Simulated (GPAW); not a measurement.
# Bands by layer and vacuum level of monolayer T-PtSe2, strain -1 %, part 2 of 2

Wanted: the bands by layer, the work function or ionisation potential, and valence spectra of monolayer T-PtSe2, strain -1 %. Spin–orbit coupling is left out of the bands unless a step names it.

GPAW 26.7.0; DFT, PBEsol, PAW datasets of GPAW, plane waves, scalar-relativistic.

So far, gap on the k-mesh (eV): step 2 (relaxation) 1.64.

## 3. Bands by layer

The main run: bands along the zone's path, the DOS and the planar potential.

The input, run.py:

```python
import json
import numpy as np
from ase import Atoms
from ase.parallel import paropen
from gpaw import GPAW, PW, FermiDirac, Mixer, MixerDif, setup_paths

setup_paths.insert(0, '.')
atoms = Atoms(['Se', 'Pt', 'Se'],
              cell=[[3.68676, 0.0, 0.0], [-1.84338, 3.192828, 0.0], [0.0, 0.0, 17.531]],
              scaled_positions=[[0.333332, 0.666665, 0.57441], [0.0, 0.0, 0.5], [0.666668, 0.333335, 0.42559]],
              pbc=(True, True, True))
params = dict(mode=PW(420),
              xc='PBEsol',
              kpts={'size': (12, 12, 1), 'gamma': True},
              occupations=FermiDirac(0.02),
              nbands=-8,
              maxiter=200,
              txt='gs.txt',
              mixer=Mixer(0.05, 8, 80))
atoms.calc = calc = GPAW(**params)
atoms.get_potential_energy()
ef = calc.get_fermi_level()
nk, ns = len(calc.get_ibz_k_points()), calc.get_number_of_spins()
out = dict(free=atoms.get_potential_energy(force_consistent=True), ef=ef, nel=calc.get_number_of_electrons(), cell=atoms.cell[:], frac=atoms.get_scaled_positions(wrap=False),
           eig=[[calc.get_eigenvalues(k, s) for k in range(nk)] for s in range(ns)], forces=atoms.get_forces(apply_constraint=False))
out['v'] = calc.get_electrostatic_potential().mean(axis=(0, 1))
out['site_potential'] = calc.get_atomic_electrostatic_potentials()
dos = calc.dos(shift_fermi_level=False)
e = ef + np.arange(-30, 12, 0.05)
out['e'], out['dos'] = e - ef, dos.raw_dos(e, width=0.12)
kpts = [[0.333333, 0.333333, 0.0], [0.316667, 0.316667, 0.0], [0.3, 0.3, 0.0], [0.283333, 0.283333, 0.0], ..., [0.35, 0.3, 0.0]]  # list cut here
bands = calc.fixed_density(kpts=kpts, symmetry='off', txt='bands.txt', convergence={'bands': -2})
out['band_e'] = [[bands.get_eigenvalues(k, s) for k in range(len(kpts))] for s in range(ns)]
bands.write('bands.gpw', mode='all')
with paropen('out.json', 'w') as f:
    json.dump(out, f, default=lambda a: a.tolist())
```

Started as:

```
gpaw-setup -f PBEsol Se > setup.log
gpaw-setup -f PBEsol Pt > setup.log
OMP_NUM_THREADS=1 mpirun -n 2 gpaw python run.py > run.log
```

Numbers of over 12 decimals in the logs are rounded to 6 here.

The log of the run:

```text
__  _  _
 | _ |_)|_||  |
 |__||  | ||/\| - 26.7.0

units:  Angstrom and eV
cores:  2
OpenMP: True

Versions:

Paths:
        _gpaw.cpython-312-x86_64-linux-gnu.so

Git-hashes:

OMP_NUM_THREADS: 1

Environment variables:
  GPAW_CPUPY:          False
  GPAW_DEBUG:          False
  GPAW_MPI_BACKEND:    cgpaw
  GPAW_MPI_OPTIONS:    None
  GPAW_NO_C_EXTENSION: False
  GPAW_NO_GPU_MPI:     False
  GPAW_TRACE:          False
  GPAW_USE_GPUS:       False

Input parameters:
  mode=PW(ecut=420.0),
  kpts=MonkhorstPack(size=(12, 12, 1), gamma=True),
  maxiter=200,
  mixer=Pulay(name='pulay', nmaxold=8, beta=0.05, weight=80, sigma=0.015, g_ss=None),
  nbands=-8,
  occupations=Occupations(name='fermi-dirac', width=0.02, fixmagmom=False),
  xc=XC(name='PBEsol')

Diagonalizing LCAO Hamiltonian
Converting LCAO to pw mode

        Se

       Pt
            Se

Atoms  # Å, Bohr magnetons
|   | symbol |         x |        y |         z |    initial magnetic moments |
|---|--------|-----------|----------|-----------|-----------------------------|
| 0 |     Se | -0.000002 | 2.128547 | 10.069982 | ( 0.0000,  0.0000,  0.0000) |
| 1 |     Pt |  0.000000 | 0.000000 |  8.765500 | ( 0.0000,  0.0000,  0.0000) |
| 2 |     Se |  1.843382 | 1.064281 |  7.461018 | ( 0.0000,  0.0000,  0.0000) |

Unit cell  # Å
| periodic |         x |        y |         z |   lengths |     angles |
|----------|-----------|----------|-----------|-----------|------------|
|      yes |  3.686760 | 0.000000 |  0.000000 |  3.686760 |  90.000000 |
|      yes | -1.843380 | 3.192828 |  0.000000 |  3.686760 |  90.000000 |
|      yes |  0.000000 | 0.000000 | 17.531000 | 17.531000 | 119.999999 |

Number of symmetries: 2
Symmetry operations  # r_c * U_cc + t_c -> r_c
|   | kind |            matrix            |
|---|------|------------------------------|
| 0 |  E   |  1, 0, 0,  0, 1, 0,  0, 0, 1 |
| 1 |  i   | -1, 0, 0,  0,-1, 0,  0, 0,-1 |

BZ-sampling:
  Number of BZ points: 144
  Number of IBZ points: 74

  Monkhorst-Pack size: [12, 12, 1]
  Monkhorst-Pack shift: [0.041667, 0.041667, 0.0]

K-points  # in reciprocal-cell coordinates
|     |                                coordinates |     weight |
|-----|--------------------------------------------|------------|
|   0 | ( -0.00000000,  -0.00000000,   0.00000000) | 0.00694444 |
|   1 | ( -0.00000000,   0.08333333,   0.00000000) | 0.01388889 |
|   2 | ( -0.00000000,   0.16666667,   0.00000000) | 0.01388889 |
|   3 | ( -0.00000000,   0.25000000,   0.00000000) | 0.01388889 |
|   4 | ( -0.00000000,   0.33333333,   0.00000000) | 0.01388889 |
|   5 | ( -0.00000000,   0.41666667,   0.00000000) | 0.01388889 |
|   6 | ( -0.00000000,   0.50000000,   0.00000000) | 0.00694444 |
|   7 | (  0.08333333,  -0.41666667,   0.00000000) | 0.01388889 |
|   8 | (  0.08333333,  -0.33333333,   0.00000000) | 0.01388889 |
|   9 | (  0.08333333,  -0.25000000,   0.00000000) | 0.01388889 |
| ... |                                            |            |
|  73 | (  0.50000000,   0.50000000,   0.00000000) | 0.00694444 |

Plane wave coefficients: 4074
Cutoff: 420.0 eV

Spin-components: 1 (collinear spins)
Bands:           22
Projectors:      16
Spin-degeneracy: 2
Datatype:        complex128

  Storage: CPU
  Wave functions: 105_312_064 bytes (52_656_032 per core)
  Projectors: 110_098_976 bytes (55_049_488 per core)

Parallelization:
  kpt:    2
  domain: 1
  band:   1

Density:
  Valence electrons: 28.0
  Components: 1
  Grid points: [18 18 84]
  Charge: 0.0  # |e|

Potential:
  Grid points: [18 18 84]

species:
  Se:
    name:    Selenium
    Z:       34.0
    valence: 6
    core:    28
    charge:  0.0  # [|e|]
    compensation charges:
      type: gauss
      rc: 0.27  # [Å]
      lmax: 2
    cutoffs:
      filter: 1.77  # [Å]
      core: 2.67  # [Å]
    projectors
    | kind |    occ | energy [eV] | rcut [Å] |
    |------|--------|-------------|----------|
    |   4s |  2.000 |     -17.281 |    0.847 |
    |   4p |  4.000 |      -6.511 |    1.005 |
    |    s |        |       9.930 |    0.847 |
    |    p |        |      20.700 |    1.005 |
    |    d |        |       0.000 |    0.847 |

    Using partial waves for Se as LCAO basis

  Pt:
    name:    Platinum
    Z:       78.0
    valence: 16
    core:    62
    charge:  0.0  # [|e|]
    compensation charges:
      type: gauss
      rc: 0.41  # [Å]
      lmax: 2
    cutoffs:
      filter: 2.26  # [Å]
      core: 2.26  # [Å]
    projectors
    | kind |    occ | energy [eV] | rcut [Å] |
    |------|--------|-------------|----------|
    |   6s |  1.000 |      -5.666 |    1.307 |
    |   5p |  6.000 |     -56.073 |    1.371 |
    |   6p |  0.000 |      -0.783 |    1.371 |
    |   5d |  9.000 |      -6.179 |    1.307 |
    |    s |        |      21.545 |    1.307 |
    |    d |        |      21.032 |    1.307 |

    Using partial waves for Pt as LCAO basis

Reference energy: -632352.254211  # eV

eigensolver:
  PPCG
  Converge bands: occupied
  niter=2

density mixing:
  Pulay-Mixer
  Linear mixing parameters: 0.05
  Old densities: 8
  Fourier metric: weight=80, sigma=0.015

occupation numbers:
  Fermi-Dirac:
    width: 0.0200  # eV

poisson solver:
  ecut: 3360.0  # eV

xc functional:
  name: PBEsol with 2 nearest neighbor stencil

Initialization done in: 3.030 s

convergence criteria:
- Maximum [total energy] change in last 3 cyles: 0.0005 eV / valence electron
- Maximum integral of absolute [dens]ity change: 0.0001 electrons / valence electron
- Maximum integral of absolute [eigenst]ate change: 4e-08 eV^2 / valence electron
maximum number of iterations: 200

SCF iterations
|iter     |     time |      energy | eigst |  dens |
|---------|----------|-------------|-------|-------|
|iter:   1|          |  -17.043206 | +0.16 |       |
|iter:   2|          |  -16.683309 | -1.54 | -1.11 |
|iter:   3|          |  -16.140424 | -1.23 | -1.17 |
|iter:   4|          |  -16.054306 | -2.46 | -1.43 |
|iter:   5|          |  -16.032677 | -3.13 | -1.66 |
|iter:   6|          |  -16.019361 | -2.97 | -1.93 |
|iter:   7|          |  -16.019034c| -3.74 | -2.62 |
|iter:   8|          |  -16.018996c| -4.25 | -2.76 |
|iter:   9|          |  -16.018989c| -4.80 | -3.30 |
|iter:  10|          |  -16.019013c| -5.33 | -3.53 |
|iter:  11|          |  -16.019019c| -5.60 | -3.82 |
|iter:  12|          |  -16.019020c| -6.36 | -4.50c|
|iter:  13|          |  -16.019021c| -6.31 | -4.49c|
|iter:  14|          |  -16.019021c| -6.92 | -5.13c|
|iter:  15|          |  -16.019021c| -7.45c| -5.09c|

Converged in 15 steps
SCF loop duration: 70.382 s (4.692 s/step)
Energy contributions relative to reference atoms: (reference = -632352.254211)

Energy contributions:
  Kinetic:           2.901071
  Coulomb:          -5.190886
  Zero:             -0.627309
  External:          0.000000
  Xc:              -13.101897
  Entropy:          -0.000000
  Spinorbit:         0.000000
  ----------------------------
  Free energy:     -16.019021
  Extrapolated:    -16.019021

dipole moment: (-6.370278, -11.033645, 0.000133)  # |e|*Ang

Fermi level: -1.228
Eigenvalues  # (at kpt = [-0.000, -0.000, 0.000])
| band index |      eig [eV] | occ [0-2] |
|------------|---------------|-----------|
|          0 |       -54.771 |     2.000 |
|        ... |               |           |
|          6 |        -7.184 |     2.000 |
|          7 |        -7.177 |     2.000 |
|          8 |        -4.900 |     2.000 |
|          9 |        -4.899 |     2.000 |
|         10 |        -3.187 |     2.000 |
|         11 |        -2.587 |     2.000 |
|         12 |        -1.905 |     2.000 |
|         13 |        -1.905 |     2.000 |
|         14 |         1.143 |     0.000 |
|         15 |         1.143 |     0.000 |
|         16 |         2.715 |     0.000 |
|         17 |         3.344 |     0.000 |
|         18 |         3.758 |     0.000 |
|         19 |         3.833 |     0.000 |
|         20 |         5.227 |     0.000 |
|         21 |         5.789 |     0.000 |

Gap: 1.374 eV
Transition (v -> c):
  (s=0, k=1, n=13, [-0.00, 0.08, 0.00]) -> (s=0, k=36, n=14, [0.25, -0.00, 0.00])
Direct/indirect transitions are different
Direct gap: 1.653 eV
Transition at: (s=0, k=25, n=13, [0.17, 0.08, 0.00])

Forces  # eV/Ang
|        x |        y |        z |
|----------|----------|----------|
|  0.00002 | -0.00002 |  0.00038 |  # Se   0
|  0.00000 |  0.00000 |  0.00000 |  # Pt   1
| -0.00002 |  0.00002 | -0.00038 |  # Se   2

Force computation time: 0.341  # s

timing:  # [seconds]
  Total:  150.087  # ━━━━━━━━━━━━━━━━━━━━━━━━━━━━━━━━━━━━━━━━━━━━━━━━━━━━━━━━
  Init:     2.539  # ━
  SCF:     70.382  # ━━━━━━━━━━━━━━━━━━━━━━━━━━╸
  Forces:   0.341  #

Max RSS: 361.773  # MiB
```

Wall time 2.5 min (2 MPI ranks of Intel Xeon at 2.80GHz (Skylake/Cascade Lake), shared host); 4.9 min of CPU time.

Numbers from this step:

| Property | Result |
| --- | --- |
| Fermi energy | -1.228 eV |
| gap on the k-mesh | 1.374 eV |
| ionisation potential, upper face | 5.701 eV |
| upper vacuum level less the lowest empty level (Kohn–Sham affinity) | 4.352 eV |
| ionisation potential, lower face | 5.701 eV |
| gap on the path | 1.349 eV |

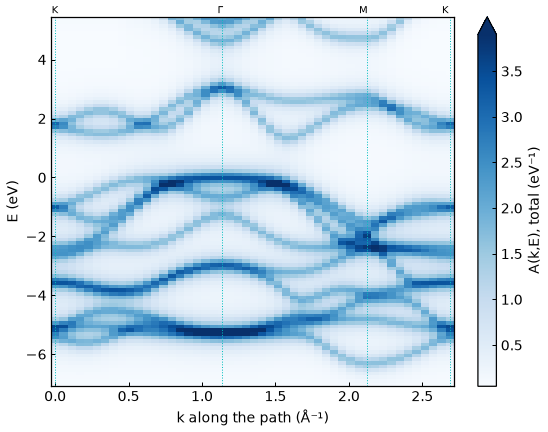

A(k,E), total over k along the path and E. Zero: valence-band maximum.

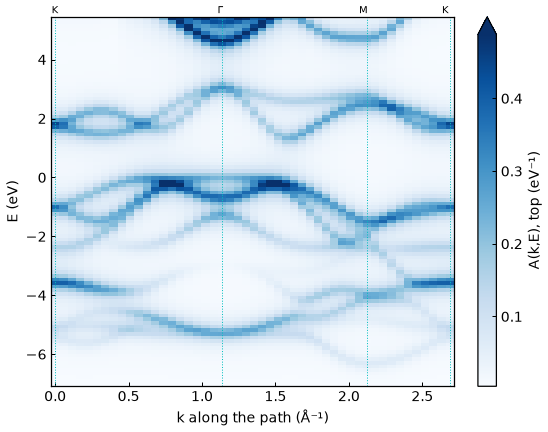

A(k,E), top over k along the path and E. Zero: valence-band maximum.

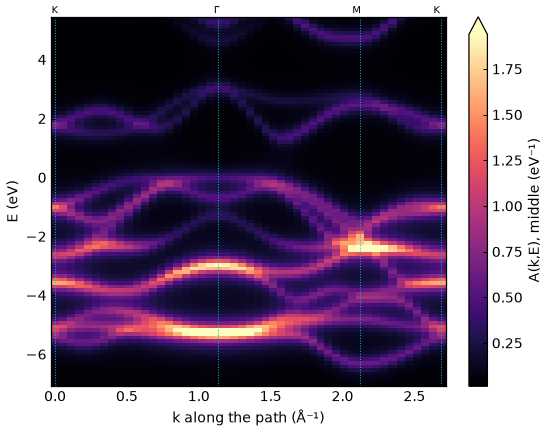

A(k,E), middle over k along the path and E. Zero: valence-band maximum.

Peaks of A(k,E) at the labelled points: for each region the eleven nearest the zero at most, each over 6 % of that point's highest, and the highest may be left out; weight and spread sum the levels within three half widths or 0.3 eV, so near peaks share levels. Peaks of the spectral function, the first 40 of 63 rows:

```
point  weight on  E (eV)  A (1/eV)  weight near the peak  rms spread of levels (eV)
    K      total   -5.11       3.7                     3                      0.157
    K      total   -3.57     3.395                     2                          0
    K      total   -2.61     2.417                     2                      0.138
    K      total   -2.43      2.39                     2                      0.138
    K      total   -1.03     3.288                     2                          0
    K      total    1.77      3.21                     2                          0
    K        top   -5.11     0.132                 0.103                      0.158
    K        top   -3.57     0.406                 0.249                          0
    K        top   -2.39     0.153                 0.088                      0.076
    K        top   -1.03     0.375                 0.231                          0
    K        top    1.79     0.464                  0.29                          0
    K     middle   -5.11     1.233                 0.971                      0.154
    K     middle   -3.57     1.633                 0.976                          0
    K     middle   -2.65      1.11                 0.685                      0.089
    K     middle   -1.03     1.426                 0.875                          0
    K     middle    1.77      0.78                 0.483                          0
    Γ      total   -5.29     4.808                     3                      0.003
    Γ      total   -3.01     3.268                     2                          0
    Γ      total   -1.29     1.893                     1                          0
    Γ      total   -0.69     2.051                     2                        0.3
    Γ      total   -0.01     3.391                     2                          0
    Γ      total    3.05     3.261                     2                          0
    Γ      total    4.63     1.907                     1                          0
    Γ      total    5.27     2.323                     3                      0.215
    Γ        top   -5.29     0.265                 0.166                      0.002
    Γ        top   -1.27     0.267                  0.36                      0.293
    Γ        top   -0.69     0.389                  0.36                      0.293
    Γ        top   -0.01     0.224                 0.118                          0
    Γ        top    3.05     0.307                 0.184                          0
    Γ        top    4.61     0.501                 0.285                          0
    Γ        top    5.27     0.416                 0.473                      0.208
    Γ     middle   -5.29      2.46                 1.537                      0.003
    Γ     middle   -3.01     1.978                 1.227                          0
    Γ     middle   -1.27     0.342                 0.433                       0.29
    Γ     middle   -0.69     0.512                 0.433                       0.29
    Γ     middle   -0.01     0.444                 0.244                          0
    Γ     middle    3.05     0.419                 0.255                          0
    Γ     middle    4.63      0.23                 0.114                          0
    Γ     middle    5.25     0.389                 0.331                      0.219
    M      total   -6.31      1.66                     1                          0
```

From the valence-band maximum. Table of planar mean, electrostatic potential by z:

```
z (Å)  planar mean, electrostatic potential (eV)
    0                                       5.70
    1                                       5.70
    2                                       5.70
    3                                       5.70
    4                                       5.70
    5                                       5.67
    6                                       5.10
    7                                      -4.66
    8                                      -7.72
    9                                      -12.5
   10                                      -15.4
   11                                       2.84
   12                                       5.55
   13                                       5.69
   14                                       5.70
   15                                       5.70
   16                                       5.70
   17                                       5.70
```

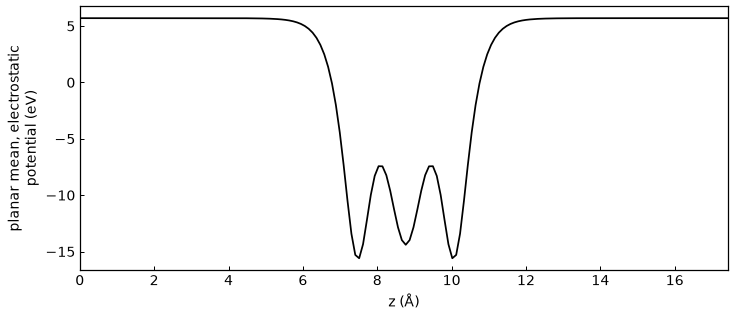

Planar mean, electrostatic potential, plotted against z.

The DOS has structure finer than the step of the table below, so its rows give means over 1 eV, whole bins alone (the curve runs from -15.4 to 6.77 eV). Peaks (eV: height): -12.4: 8.75, -5.0: 7.13, -3.7: 5.90, -2.3: 8.43, -1.5: 3.55, -0.3: 4.25, 2.3: 4.71.

DOS against E, zero at the valence-band maximum; means over each step:

```
E (eV)  DOS (states/eV/cell)
   -14                 0.513
   -13                  1.78
   -12                  1.71
   -11                     0
   -10                     0
    -9                     0
    -8                     0
    -7               0.00215
    -6                  1.07
    -5                  4.25
    -4                  3.13
    -3                  1.81
    -2                  3.16
    -1                  2.77
     0                  1.82
     1                 0.266
     2                  2.99
     3                 0.748
     4               0.00338
     5                 0.956
     6                  2.64
```

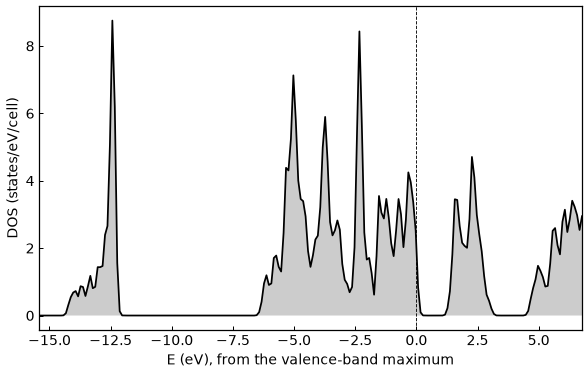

DOS against E.

Electrostatic potential energy averaged over the atom's compensation charge by atom:

```
atom  electrostatic potential energy averaged over the atom's compensation charge (eV)
 Se1                                                                              -184
 Pt2                                                                               -94
 Se3                                                                              -184
```

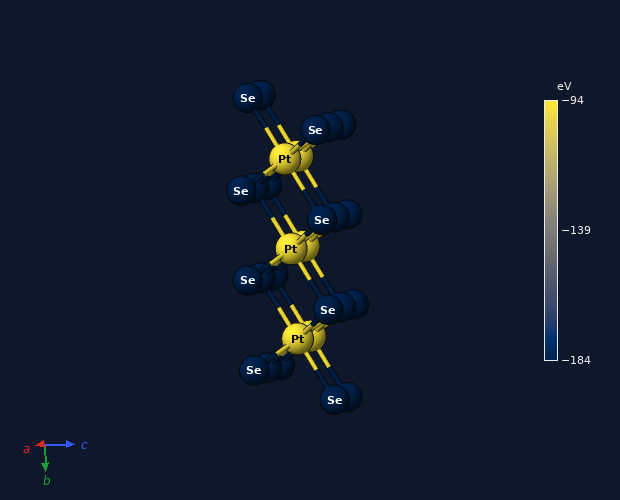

Atoms coloured by electrostatic potential energy averaged over the atom's compensation charge. 1×2×1 cells are drawn. Some periodic images of atoms are drawn too.

States with weight above 0.08 nearest the zero at K of the zone, within the window kept, -6.3 to 5.4 eV (levels that the program groups as degenerate share a row):

```
E (eV)  weight, total  weight, top  weight, middle
 -5.42           1.00         0.04            0.30
 -5.09           2.00         0.07            0.67
 -3.56           2.00         0.25            0.98
 -2.65           1.00         0.01            0.60
 -2.37           1.00         0.08            0.08
 -1.02           2.00         0.23            0.88
  1.78           2.00         0.29            0.48
```

States with weight above 0.08 nearest the zero at Γ of the zone, within the window kept, -6.3 to 5.4 eV (levels that the program groups as degenerate share a row):

```
E (eV)  weight, total  weight, top  weight, middle
 -5.28           2.00         0.02            1.10
 -5.28           1.00         0.14            0.43
 -3.00           2.00         0.01            1.23
 -1.28           1.00         0.14            0.16
 -0.69           1.00         0.22            0.27
  0.00           2.00         0.12            0.24
  3.04           2.00         0.18            0.26
  4.62           1.00         0.28            0.12
  5.25           1.00         0.18            0.21
```

States with weight above 0.08 nearest the zero at M of the zone, within the window kept, -6.3 to 5.4 eV (levels that the program groups as degenerate share a row):

```
E (eV)  weight, total  weight, top  weight, middle
 -4.10           1.00         0.10            0.38
 -3.95           1.00         0.09            0.21
 -2.42           1.00         0.00            0.83
 -2.40           1.00         0.07            0.45
 -2.02           1.00         0.06            0.58
 -1.89           1.00         0.05            0.23
 -1.50           1.00         0.18            0.24
  2.46           1.00         0.16            0.30
  2.77           1.00         0.10            0.12
  4.73           1.00         0.17            0.29
```

The largest force component on a free atom is 0.000 eV/Å, so the atoms are at rest for these settings too.

## 4. What came out

* ionisation potential: 5.70 eV
* electron affinity (Kohn–Sham): 4.35 eV

In words: The valence top of monolayer T-PtSe2, strain -1 % lies 5.70 eV below the vacuum and the lowest empty level 4.35 eV. The gap on the path is indirect, from a point between K and Γ to a point between Γ and M. The strain counts from the parent's lattice, not from this functional's own. Where the k-mesh misses a band edge that the path finds, ionisation potential and affinity are moved to the path's edges (step: bands). Spin–orbit coupling is left out, which matters for the heavy atoms here. The affinity uses the Kohn–Sham gap, which is too small, so the true affinity is lower and the true ionisation potential usually higher.

[Logs are printed without paths, hosts, clocks, repeated set-up lines and the standing remarks that a program may print on its own settings, such as how far it seeks lower states.]

[Hosts, paths, dates, database ids (printed as entryN), source tags and the programs' standing remarks are cut or masked in the printed files.]

[Maps of the electrostatic potential energy from the unnamed code leave out the sawtooth potential of an applied field or a dipole correction, so their vacuum need not be flat; work functions include it.]
